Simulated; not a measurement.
# Where V_Mg puts its levels in the gap of LiMgVO4 (Cmcm), part 2 of 2

Aim: at which Fermi levels does V_Mg in LiMgVO4 (Cmcm) change its charge? The model is a cell of 56 host atoms with 1 Mg taken out.

Place-levels on PBEsol runs: charge-transition levels and formation energies with image-charge correction and potential alignment at the atomic sites.

So far. Step 3 (Placing the levels, PBEsol): Under PBEsol the gap is 3.41 eV, (+1/0) 0.00 (with band filling), (0/−1) 0.07, (−1/−2) 0.51 eV.

## (3) Placing the levels, PBEsol (continued)

Levels between the charges placed, in eV above the valence top:

|  | gap (eV) | (+1/0) | (0/−1) | (−1/−2) |
| --- | --- | --- | --- | --- |
| PBEsol | 3.41 | 0.00 | 0.07 | 0.51 |

Corrections by state:

| charge | moment (μB) | image terms and alignment (eV) | band filling (eV) | ε used | over the lowest of its charge, as the program ranks them, band filling apart (eV) |
| --- | --- | --- | --- | --- | --- |
| +1 | 3.0 | -0.279 | -0.205 | principal values (7.38, 8.58, 12.15) | 0.000 |
| 0 | 2.0 | 0.000 | - | - | 0.000 |
| −1 | 1.0 | 0.544 | - | principal values (7.38, 8.58, 12.15) | 0.000 |
| −2 | 0.0 | 1.403 | - | principal values (7.38, 8.58, 12.15) | 0.000 |
| +1 | 1.0 | -0.285 | - | principal values (7.38, 8.58, 12.15) | 0.001 |
| 0 | 0.0 | 0.000 | - | - | 0.062 |

The charged structures listed were also run neutral, and place-levels reads from each pair, by the potential or the spins, how wide the charge is by which they differ; that can be the carrier of either run.

| charge | rms radius (Å) | spread where it is widest against the cell (Å) | wide from (Å) | reading |
| --- | --- | --- | --- | --- |
| +1 | 4.7 | 3.19 | 1.30 | wide |
| −1 | 5.2 | 3.16 | 1.30 | wide |
| −2 | 5.4 | 3.36 | 1.30 | wide |

The neutral runs of these pairs need not share the spin of the lowest neutral state, and very wide values only mean spread over the cell.

From the program's caveats on the states, each cut to its opening words:

- charge +1 (3 μB), −1 (1 μB), +1 (1 μB): it parts from the run at its places by a charge that spreads by about 3.2 Å along one vector (1.3 Å or more is wide), by its potential at epsilon [3.63, 3.69, [...]
- charge +1 (3 μB): a band-filling correction moves a carrier to the host's band edge, which changes its energy by -0.205 eV
- charge +1 (3 μB): its alignment with the host at atomic sites is doubtful: the mean over the far sites moves by -0.0832 eV from their farther parts to their nearer, more than [...]
- charge −1 (1 μB): its alignment with the host at atomic sites is doubtful: the mean over the far sites moves by +0.0861 eV from their farther parts to their nearer, more than [...]
- charge −1 (1 μB): the far atoms show a dipole or second moment of the defect's charge, for which the correction takes or leaves out 0.052 eV: further moments aren't read, and [...]
- charge −1 (1 μB): its displacements don't fall off away from the defect: farther atoms stand 0.012 Å off the host's places
- charge −2: it parts from the run at its places by a charge that spreads by about 3.4 Å along one vector (1.3 Å or more is wide), by its potential at epsilon [3.63, 3.69, [...]
- charge −2: its alignment with the host at atomic sites is doubtful: the mean over the far sites moves by +0.1542 eV from their farther parts to their nearer, more than [...]
- charge −2: the far atoms show a dipole or second moment of the defect's charge, for which the correction takes or leaves out 0.121 eV: further moments aren't read, and [...]
- charge −2: its displacements don't fall off away from the defect: farther atoms stand 0.017 Å off the host's places
- charge +1 (1 μB): its alignment with the host at atomic sites is doubtful: the mean over the far sites moves by -0.0734 eV from their farther parts to their nearer, more than [...]

Chemical potentials of the elements' reference phases, run alike. Formation energy by charge state (elemental references; gap 3.41 eV):

| charge | at valence top (eV) | at conduction bottom (eV) | correction included (eV) |
| --- | --- | --- | --- |
| +1 | 9.57 | 12.98 | -0.48 |
| 0 | 9.57 | 9.57 | 0.00 |
| −1 | 9.64 | 6.22 | 0.54 |
| −2 | 10.14 | 3.31 | 1.40 |

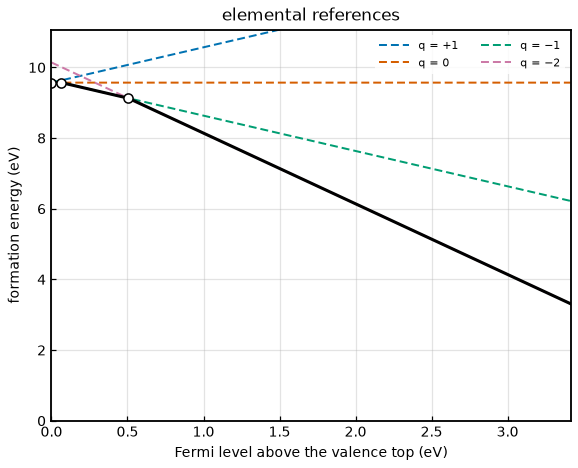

Formation energy against Fermi level; the thick line follows the lowest charge state and circles mark the transition levels.

## (4) place-levels, r2SCAN

r2SCAN on the same structure is run to see how far the result rests on the functional, though not on the errors that semilocal functionals share; the sampling changes too, to one point at (¼, ¼, ¼), so differences hold both changes.

Contents of qm2.r2scan/input.yaml:

```yaml
crystal:
  checkpoint: "../qm2.relax.run"
  host: checkpoint
total_charge: -2
basis:
  ecutwfc: 500
  xc_grid: 2
hamiltonian:
  xc: r2scan
kpoints:
  mp_grid: { grid: [1, 1, 1], shift: [0.25, 0.25, 0.25] }
scf:
  occupations: { method: fermi_dirac, width: 0.01 }
  max_iter: 100
output:
  forces: true
  eigenvalues: true
  charged_corrections:
    epsilon: [3.63, 3.69, 3.6]
    static_epsilon: [12.15, 8.58, 7.38]
    defect_position: [0.25, 0.75, 0.75]
checkpoint:
  write: "../qm2.r2scan.run"
  compress: false
  write_wavefunctions: false
  write_every: 100000
```

Elapsed: 25 s, on 4 threads of Arm Neoverse V1, shared host; peak memory 1.6 GiB; 95 s of CPU time.

Contents of levels.r2scan.yaml:

```yaml
host:
  run: host.r2scan.run
  levels_from: { run: edges.r2scan.run }
states: [qm2.r2scan.run, qm1_M1.r2scan.run, q0.r2scan.run, q0_M2.r2scan.run, qp1_M1.r2scan.run, qp1_M3.r2scan.run]
geometry_from:
  qm2.r2scan.run: qm2.relax.run
  qm1_M1.r2scan.run: qm1_M1.relax.run
  q0.r2scan.run: q0.relax_smeared.run
  q0_M2.r2scan.run: q0_M2.relax.run
  qp1_M1.r2scan.run: qp1_M1.relax_smeared.run
  qp1_M3.r2scan.run: qp1_M3.relax.run
  host.r2scan.run: host.relax.run
chemical_potentials:
  Mg:
    energy: -1926.408907
    dataset: "<sha256 of the dataset>"
```

Launch:

```console
dft place-levels levels.r2scan.yaml -- --threads 4 --pin off --max-ram 7536MiB
```

Numbers of over 12 decimals in the logs are rounded to 6 here.

What it wrote:

```text
(+1/0) 0.022 eV above the valence edge, 3.760 eV under the conduction edge
(0/-1) 0.130 eV above the valence edge, 3.652 eV under the conduction edge
(-1/-2) 0.616 eV above the valence edge, 3.165 eV under the conduction edge
formation energy of charge +1: +10.277 eV with the Fermi level at the valence edge
formation energy of charge 0: +10.299 eV with the Fermi level at the valence edge
formation energy of charge -1: +10.429 eV with the Fermi level at the valence edge
formation energy of charge -2: +11.046 eV with the Fermi level at the valence edge
  edges by r2scan of host.levels_from (edges.r2scan.run), its mesh sampled to repeats of 30.74 Å (the valence edge +0.112 eV and the conduction edge -0.043 eV from those of the host's own run), gap 3.782 eV; the host is sampled to repeats of 8.38 Å
[... the lines on each state left out ...]
```

Elapsed: 0.34 s, on 4 threads.

Under r2SCAN the gap is 3.78 eV, (+1/0) 0.02, (0/−1) 0.13, (−1/−2) 0.62 eV; the stage before (PBEsol, at other k-points) gave a gap of 3.41 eV and levels within 0.11 eV of these.

## (5) Cost and result

Levels between neighbouring charges, in eV above each run's own valence top:

|  | gap (eV) | (+1/0) | (0/−1) | (−1/−2) | CPU time a state at this stage (restarts are quicker than cold starts) |
| --- | --- | --- | --- | --- | --- |
| PBEsol, 2×2×2 shifted mesh | 3.41 | 0.00 | 0.07 | 0.51 | 6.8 min |
| r2SCAN on PBEsol structures, (¼, ¼, ¼) | 3.78 | 0.02 | 0.13 | 0.62 | 4.2 min |

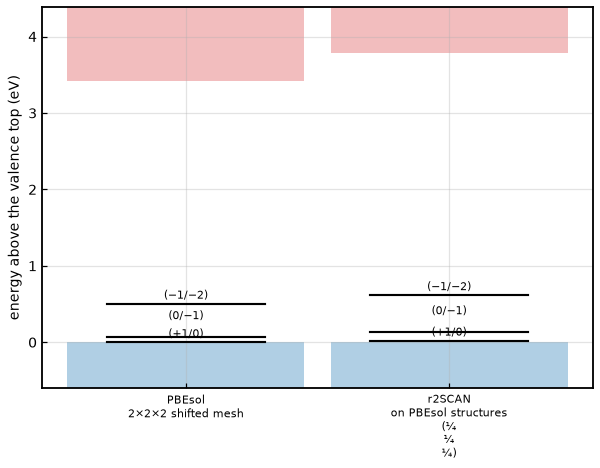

Levels between stable charges at each rung, each against its own band edges (shaded).

## (6) Results

```yaml
gap_of_the_host: 3.41 eV (PBEsol)
level_plus_1_over_0: 0.00 eV above the valence top (-0.21 eV above the valence top without the band-filling term)
level_0_minus_1: 0.07 eV above the valence top
level_minus_1_minus_2: 0.51 eV above the valence top
lowest_of_the_charges_placed_just_above_the_valence_top_0p02_ev: 0
lowest_of_the_charges_placed_just_below_the_conduction_bottom_0p02_ev: −2
lowest_formation_energy_at_mid_gap_of_the_charges_run_elemental_references: 6.73 eV
```

**Reading.** Of the charges placed (−2, −1, 0 and +1), the lowest changes at 0.07 eV (0/−1) and 0.51 eV (−1/−2) above the valence top, in a gap of 3.41 eV. (0/−1) and (−1/−2) lie nearer to a band edge than the share of the finite-size correction in them (0.54 and 0.86 eV), and that correction holds for a localised charge alone. (0/−1) lies 0.07 eV from a band edge, less than the doubt on such levels. Charges below −2 were not placed, so these runs say nothing of levels that involve them. States placed: +1 at 3 μB and 1 μB; 0 at 2 μB and 0 μB; −1 at 1 μB; −2 at 0 μB. Other spin states or structures, where not listed, weren't placed. The program finds carriers beyond a band edge of the host and adds a band-filling term at charge +1 (-0.21 eV); steps to such a charge show no bound level, and a defect level inside a band would be read the same way. The program doubts the alignment of potentials for at least one state, a sign that the cell is small. Keep in mind: the images are only 8.4 Å apart; PBEsol makes the gap too small and tends to spread out bound carriers; where a gas molecule sets a chemical potential or the host's formation energy, its binding is uncorrected; force components of up to 0.27 eV/Å remain in a run at the final settings.

[Logs are printed without paths, hosts, clocks, repeated set-up lines and the standing remarks that a program may print on its own settings, such as how far it seeks lower states.]

[Hosts, paths, dates, database ids (printed as entryN), source tags and the programs' standing remarks are cut or masked in the printed files.]

[Where a table of states has a column of steps, it counts the stored structures, which are thinned; the runs took as many ionic steps or more.]

[A defect's name tells the site on which it was built; relaxed atoms can leave that site.]

[For some hosts the program warned that the k-mesh of the response run may be too coarse for force constants and the static dielectric constant; such warnings are not shown here.]
